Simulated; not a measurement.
# From LDA to G0W0: KMgH3 (Pm-3m), part 2 of 2

Wanted: the gap of KMgH3 (Pm-3m) with a many-body correction, and the time that it takes.

LDA, then G0W0 on it, plane waves, PAW. Known limits of the many-body steps: finite bands, screening cutoff and k mesh; no spin-orbit coupling in G0W0.

So far. Step 2 (Bands along the symmetry lines): Over mesh and path the gap is 2.057 eV, from k = (0.000, 0.500, 0.000) to k = (0.500, 0.500, 0.500). The least direct gap found is 4.217 eV, at k = (0.500, 0.500, 0.500).

In doubt: masses and optical values from hybrid runs of this build are listed as unsure (in some of the runs), which bears on the screening that GW takes from such a start.

**3. One-shot GW**

G0W0 replaces the xc potential by a self-energy built once from the orbitals of the start. Levels are corrected in the window of bands that the input names, at points of the mesh.

This step: G0W0 on LDA, plane waves, PAW.

The input, input.yaml:

```yaml
crystal:
  lattice:
    - [4.025, 0.0, 0.0]
    - [0.0, 4.025, 0.0]
    - [0.0, 0.0, 4.025]
  atoms:
    - { symbol: K, position: [0.0, 0.0, 0.0] }
    - { symbol: Mg, position: [0.5, 0.5, 0.5] }
    - { symbol: H, position: [0.0, 0.5, 0.5] }
    - { symbol: H, position: [0.5, 0.0, 0.5] }
    - { symbol: H, position: [0.5, 0.5, 0.0] }
kpoints:
  mp_grid: { grid: [4, 4, 4] }
hamiltonian:
  xc: lda
scf:
  occupations: { method: fixed }
gw:
  n_empty_bands: 418
  ecut_chi: 200.0
  qp_bands: [v2, c2]
  qp_kpoints: band_edges
  screening: { model: contour_deformation }
```

The run is started by

```
$ dft run input.yaml --threads 3 --pin off --max-ram 92160MiB --backend cuda --events-out ev --progress --plain --runs-dir out --devices 1 --max-vram 13GiB
```

Numbers of over 12 decimals in the logs are rounded to 6 here.

Log:

```text
GPUs: using 1 of 1 available (devices: 1).
[...]
GPU FFT provider: cuFFT
GPU libraries: cuBLAS 13.8.2, cuFFT 12.4.0, cuSOLVER 12.3.4
Crystal: 5 atoms, lattice volume = 65.208 Å³
Basis set: ecut = 420 eV, 1309 PW (Γ)
Bands: 16, of which v1, the nominal top of the filled ones, is band 11 counted from 1 (10 counted from 0)
Symmetry: 48 space group operations
[...]
k-points: 10 of 64
[...]
GPU buffer pool allocated for 19683 grid points (all kernels)
[...]
SCF iter   1: F=—  HF=-3446.312682 eV  |F-HF|=—  |Δ(HF+E_count)|=         —  Δρ=1.16e-2  dr2=6.48e-2  ethr=1.77e-3  ⟨swp⟩=4.5  Hψ=744  notcnv=0  defer=21
[...]
SCF iter   6: F=-3446.284725 eV  HF=-3446.284725 eV  |F-HF|=1.33e-9  |Δ(HF+E_count)|=   7.48e-8  Δρ=2.37e-6  dr2=4.55e-9  ethr=4.55e-10  ⟨swp⟩=6.3  Hψ=691  notcnv=0
SCF 1 converged in 6 iterations: F = -3446.284725 eV  dr2 = 4.55e-9
[...]
NSCF: frozen V_eff on 10 k-points, pencils in batches of 32, up to order 64
the band table was solved once the SCF had ended and its energy, with any forces and stress, was formed, with the checks that follow a solve (860 applications of the Hamiltonian). They found nothing against the state; the energy, forces and stress were not computed again (output.eigenvalues in the input reference)
[...]
NSCF: frozen V_eff on 10 k-points
G₀W₀ screening: q 1/10
[... further progress lines ...]
SCF converged after 6 iterations
Free energy (F): -3446.284725 eV
[...]
Internal energy: -3446.284725 eV  (E = F + TS)
E sigma→0 (E₀):  -3446.284725 eV
Fermi energy:    2.974988 eV
[...]
--- Band table (eV; the first three rows and the last of 10) ---
  k-point 0: bands = [... 7 lower, -9.4532, -2.6506, 2.4810, 2.4810, 8.4659, 8.4659, 8.4659, 10.8138, ... 1 higher]
  k-point 1: bands = [... 7 lower, -9.4424, -2.0673, 1.5448, 2.7071, 8.2559, 8.2559, 8.9244, 9.5187, ... 1 higher]
  k-point 2: bands = [... 7 lower, -9.4315, -0.9549, 0.1003, 2.9750, 8.0348, 8.0348, 8.5165, 10.2954, ... 1 higher]
  k-point 9: bands = [... 7 lower, -9.5975, 0.8149, 0.8149, 0.8149, 5.0317, 8.3310, 8.3310, 8.3310, ... 1 higher]
--- G₀W₀: contour deformation, 7 samples at zero and on the imaginary axis and 1 off it, 64 q-points, 418 empty bands' worth ---
  eigenvalues of the whole cell's RPA ε∞ on this k-mesh (on a slab, of 1 + 4πα/V) = 3.5656, 3.5656, 3.5656; static W/v taken at q = 0 is 0.280456
  bands read: the sum over 429 bands ends inside a degenerate multiplet in 3 slots, whose members it reads at an even weight; the widest, k=9: bands 428 to 430 (counted from 1) at 2/3 each
  gw.qp_kpoints: band_edges: 7 of 10 stored k-points solved, in 1 pass; an edge of the gap read off the rows below is read off those points alone
    valence top: of the k-points left out ik 4 came nearest to being solved in a further pass, in band 11 (counted from 1, as in the quasiparticle table): it holds the edge there only if its correction is more favourable than any solved in that band by at least 0.849 eV; those differ by 0.070 eV
    conduction bottom: of the k-points left out ik 7 came nearest to being solved in a further pass, in band 12 (counted from 1, as in the quasiparticle table): it holds the edge there only if its correction is more favourable than any solved in that band by at least 1.834 eV; those differ by 0.300 eV
    ik  band        ε_KS         Σx   Σc(E_QP)       V_xc       Z   E_QP_lin       E_QP  E_QP is
     0    10      2.4810   -13.9904     1.8868   -10.6784  0.7631     1.0221     1.0558  root
     0    11      2.4810   -13.9904     1.8868   -10.6784  0.7631     1.0221     1.0558  root
     0    12      8.4659    -4.8888    -4.0533    -9.8045  0.7933     9.3401     9.3282  root
     0    13      8.4659    -4.8888    -4.0533    -9.8045  0.7933     9.3401     9.3282  root
     1    10      1.5448   -14.3132     2.1805   -10.7406  0.7541     0.1145     0.1527  root
     1    11      2.7071   -14.0955     1.8250   -10.8232  0.7646     1.2266     1.2599  root
     1    12      8.2559    -4.8110    -4.1094    -9.9117  0.7962     9.2626     9.2471  root
     1    13      8.2559    -4.8110    -4.1094    -9.9117  0.7962     9.2626     9.2471  root
     2    10      0.1003   -14.3184     2.7074   -10.2708  0.7319    -1.2893    -1.2399  root
     2    11      2.9750   -14.3176     1.7951   -11.0310  0.7653     1.4497     1.4835  root
     2    12      8.0348    -4.7188    -4.1276    -9.9323  0.7998     9.1388     9.1206  root
     2    13      8.0348    -4.7188    -4.1276    -9.9323  0.7998     9.1388     9.1206  root
     5    10      0.9837   -15.1687     2.5158   -11.2023  0.7457    -0.5132    -0.4670  root
     5    11      0.9837   -15.1687     2.5158   -11.2023  0.7457    -0.5132    -0.4670  root
     5    12      6.2398    -4.0155    -3.7779    -8.6547  0.8163     7.1100     7.1010  root
     5    13      8.9889    -5.9797    -4.2575   -10.9723  0.7707     9.7354     9.7240  root
     6    10      1.6157   -14.4737     2.2051   -10.8436  0.7540     0.1515     0.1908  root
     6    11      1.6157   -14.4737     2.2051   -10.8436  0.7540     0.1515     0.1908  root
     6    12      6.4085    -4.9155    -3.7567    -9.5443  0.8086     7.2899     7.2805  root
     6    13      8.9467    -4.2802    -4.3147    -9.6988  0.7971    10.0720    10.0505  root
     8    10      0.9006   -14.8701     2.5245   -10.9089  0.7441    -0.5823    -0.5360  root
     8    11      0.9006   -14.8701     2.5245   -10.9089  0.7441    -0.5823    -0.5360  root
     8    12      6.4846    -5.9341    -3.7279   -10.4479  0.7975     7.2783     7.2705  root
     8    13      7.0971    -4.2349    -3.9017    -8.9923  0.8102     7.9626     7.9528  root
     9    10      0.8149   -14.5659     2.5334   -10.6111  0.7423    -0.6529    -0.6066  root
     9    11      0.8149   -14.5659     2.5334   -10.6111  0.7423    -0.6529    -0.6066  root
     9    12      5.0317    -5.8914    -3.5050   -10.2290  0.8070     5.8715     5.8642  root
     9    13      8.3310    -4.4530    -4.0479    -9.2929  0.7984     9.1332     9.1230  root
```

Wall time 14 s (1 × NVIDIA H100 80GB HBM3 (shared by 6 runs) with 3 threads of AMD EPYC 7R13 (Zen 3), shared host); peak memory 1.4 GiB.

Numbers from this step:

```
bands summed                                    : 429
RPA ε∞ on this mesh (eigenvalues)               : 3.566, 3.566, 3.566
plane waves in the screening matrix             : 437
q-points in the mesh                            : 64
G0W0 gap over the corrected points              : 4.381 eV
k of the valence top                            : 0, 0, -0.5
k of the conduction bottom                      : -0.5, -0.5, -0.5
starting gap on the mesh                        : 2.057 eV
Z at the valence top                            : 0.7653
Z at the conduction bottom                      : 0.8070
least direct G0W0 gap over the corrected points : 6.471 eV
```

Over 7 of 10 irreducible mesh points the G0W0 gap is 4.381 eV, from k = (0.000, 0.000, -0.500) to k = (-0.500, -0.500, -0.500). The LDA gap of this run on the mesh is 2.057 eV. The two states that bound the G0W0 gap lie that far apart at the start, so the correction of the gap is 4.381 − 2.057 = +2.324 eV. The start of this run differs from the step before in mesh (6×6×6 and 4×4×4).

Labels follow the order of the start: v1 is the top filled band, c1 the lowest empty one; levels that stay degenerate share a row, the window can cut a multiplet, doubted levels are not marked in this list, bands outside the window were not corrected, and the list may be a part of the corrected levels. The levels before and after the correction (eV, zero at the valence-band top of each column):

|  | conduction bottom | valence top |
| --- | --- | --- |
| Kohn-Sham | 2.06 | 0.00 |
| G0W0 | 4.38 | 0.00 |

|  | level | occupation | energy (eV) |
| --- | --- | --- | --- |
| Kohn-Sham | (0 0 -0.5) v2 | 2 | -2.875 |
| Kohn-Sham | (0 0 -0.5) v1 | 2 | 0.000 |
| Kohn-Sham | (0 0 -0.5) c1-c2 | 0 | 5.060 |
| Kohn-Sham | (-0.5 -0.5 -0.5) v2-v1 | 2 | -2.160 |
| Kohn-Sham | (-0.5 -0.5 -0.5) c1 | 0 | 2.057 |
| Kohn-Sham | (-0.5 -0.5 -0.5) c2 | 0 | 5.356 |
| G0W0 | (0 0 -0.5) v2 | 2 | -2.723 |
| G0W0 | (0 0 -0.5) v1 | 2 | 0.000 |
| G0W0 | (0 0 -0.5) c1-c2 | 0 | 7.637 |
| G0W0 | (-0.5 -0.5 -0.5) v2-v1 | 2 | -2.090 |
| G0W0 | (-0.5 -0.5 -0.5) c1 | 0 | 4.381 |
| G0W0 | (-0.5 -0.5 -0.5) c2 | 0 | 7.640 |

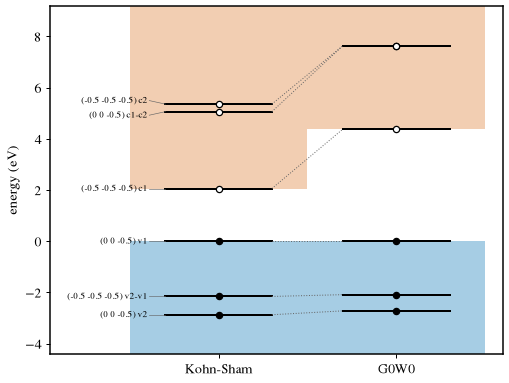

Levels before and after the correction. Shaded: valence and conduction bands. Filled marks are occupied levels, open marks empty ones.

The parts of the quasiparticle energy for the two states that bound the G0W0 gap, in eV on the run's own scale (QP = start + Σx + Σc − Vxc, with Σc at the quasiparticle energy):

| edge | k | band | start | Σx | Σc | Vxc | Z | QP |
| --- | --- | --- | --- | --- | --- | --- | --- | --- |
| valence top | (0.000, 0.000, -0.500) | 11 | 2.975 | −14.318 | 1.795 | −11.031 | 0.765 | 1.484 |
| conduction bottom | (-0.500, -0.500, -0.500) | 12 | 5.032 | −5.891 | −3.505 | −10.229 | 0.807 | 5.864 |

**4. Side by side**

Each gap is the least one over the points named; times are wall times on shared hosts, not benchmarks. A G0W0 time includes the run's own self-consistent start. Rows marked * are further runs, not shown as steps, whose inputs differ from the G0W0 step on the same start in the columns given; solver thresholds can differ too. Symmetry makes (0.000, 0.500, 0.000) and (0.000, 0.000, -0.500) one point. Symmetry makes (0.500, 0.500, 0.500) and (-0.500, -0.500, -0.500) one point.

| level | mesh | files, cutoff | bands summed, screening | points | gap (eV) | valence top | conduction bottom | least direct gap (eV) | time |
| --- | --- | --- | --- | --- | --- | --- | --- | --- | --- |
| LDA | 6×6×6 | soft_2 PAW, 420 eV | - | mesh and path | 2.057 | (0.000, 0.500, 0.000) | (0.500, 0.500, 0.500) | 4.217 | 7.5 s |
| G0W0@LDA* | 4×4×4 | soft_2 PAW, 420 eV | 79, 60 eV | 7 of 10 irreducible mesh points | 4.143 | (0.000, 0.000, -0.500) | (-0.500, -0.500, -0.500) | 6.366 | 4.1 s |
| G0W0@LDA* | 4×4×4 | soft_2 PAW, 420 eV | 205, 120 eV | 7 of 10 irreducible mesh points | 4.294 | (0.000, 0.000, -0.500) | (-0.500, -0.500, -0.500) | 6.423 | 6.9 s |
| G0W0@LDA | 4×4×4 | soft_2 PAW, 420 eV | 429, 200 eV | 7 of 10 irreducible mesh points | 4.381 | (0.000, 0.000, -0.500) | (-0.500, -0.500, -0.500) | 6.471 | 14 s |
| G0W0@LDA* | 4×4×4 | soft_2 PAW, 420 eV | 205, 120 eV, plasmon pole | 7 of 10 irreducible mesh points | 4.316 | (0.000, 0.000, -0.500) | (-0.500, -0.500, -0.500) | 6.524 | 12 s |

**5. Outcome**

| Property | Result |
| --- | --- |
| LDA gap over mesh and path | 2.057 eV, from k = (0.000, 0.500, 0.000) to k = (0.500, 0.500, 0.500) |
| G0W0@LDA gap over 7 of 10 irreducible mesh points | 4.381 eV, from k = (0.000, 0.000, -0.500) to k = (-0.500, -0.500, -0.500) |
| GW settings | 4×4×4 mesh, 418 empty bands, screening to 200 eV |
| known limits | finite bands, screening cutoff and k mesh; no spin-orbit coupling in G0W0 |

**Reading.** Over 7 of 10 irreducible mesh points the G0W0 gap is 4.381 eV, from k = (0.000, 0.000, -0.500) to k = (-0.500, -0.500, -0.500). The LDA gap of this run on the mesh is 2.057 eV. The two states that bound the G0W0 gap lie that far apart at the start, so the correction of the gap is 4.381 − 2.057 = +2.324 eV. The valence state moves by 1.484 − 2.975 = −1.491 eV and the conduction state by 5.864 − 5.032 = +0.832 eV, on the run's own scale; with 79 bands the edge states move by −1.081 and +1.006 eV, so the split between the edges depends on the bands and cutoff. Both edges that LDA shows over mesh and path lie at k points where levels were corrected. Levels at other points were not corrected, so a lower G0W0 gap elsewhere in the zone is not ruled out. From 79 bands and 60 eV to 429 bands and 200 eV the gap moves by 4.381 − 4.143 = +0.238 eV (rung by rung 4.143, 4.294, 4.381 eV); bands and screening cutoff rise together, so their parts are not told apart. A line in one over the bands through the two highest rungs gives 4.381 + (4.381 − 4.294) × 205 / (429 − 205) = 4.461 eV, and through the pair below 4.294 + (4.294 − 4.143) × 79 / (205 − 79) = 4.389 eV. The two differ by 0.072 eV, not under the 0.030 eV asked, so the law does not hold well over these rungs and the limit is not known. With the plasmon pole model in place of the contour deformation model and all else as in the G0W0@LDA row with 205 bands, the gap differs by 4.316 − 4.294 = +0.022 eV. G0W0 on other starts in this series, not shown as steps and not all at these settings: 4.926 eV on r2SCAN (4×4×4, soft_2 PAW, 205 bands, 120 eV) and 5.113 eV on HSE06 (4×4×4, soft_2 PAW, 205 bands, 120 eV). The G0W0 runs are scalar-relativistic. This is the ideal cubic cell; tilts or off-centring, which many perovskites show locally, are not in it. No pair of G0W0 runs that differ in the mesh alone is shown (4×4×4 is a supercell whose nearest images lie 16 Å apart), so the error from the mesh is not known here. G0W0@LDA runs of this series with other atomic data on the same mesh, not shown as steps, give 4.295 eV (hard PAW, 800 eV, 205 bands, screening to 120 eV; the table's row with the same empty bands and screening cutoff has 4.294 eV); where bands and cutoffs differ too, the part of the files is not isolated.

[Paths, hosts, dates, memory and timing lines, banners, echoed tables and standing remarks are left out of the program output.]

[Logs are printed without paths, hosts, clocks, repeated set-up lines and the standing remarks that a program may print on its own settings, such as how far it seeks lower states.]

[Runs of the session that timed out or met a known fault of the program may be left out.]

[Cells called generated may have been cut or substituted from an entry of the Crystallography Open Database or the Materials Project.]

[Hosts, paths, dates, database ids (printed as entryN), source tags and the programs' standing remarks are cut or masked in the printed files.]

[Where an RPA ε∞ is given, it is that of the G0W0 mesh and is not shown converged in it. Names of k-points follow the symmetry that the program found, which can be lower than the space group named. Band edges on a path are those of the sampled points; other points can move an edge, and change direct to indirect where valleys lie close.]

[Hybrid gaps are those of their k-mesh and are not shown converged in it.]
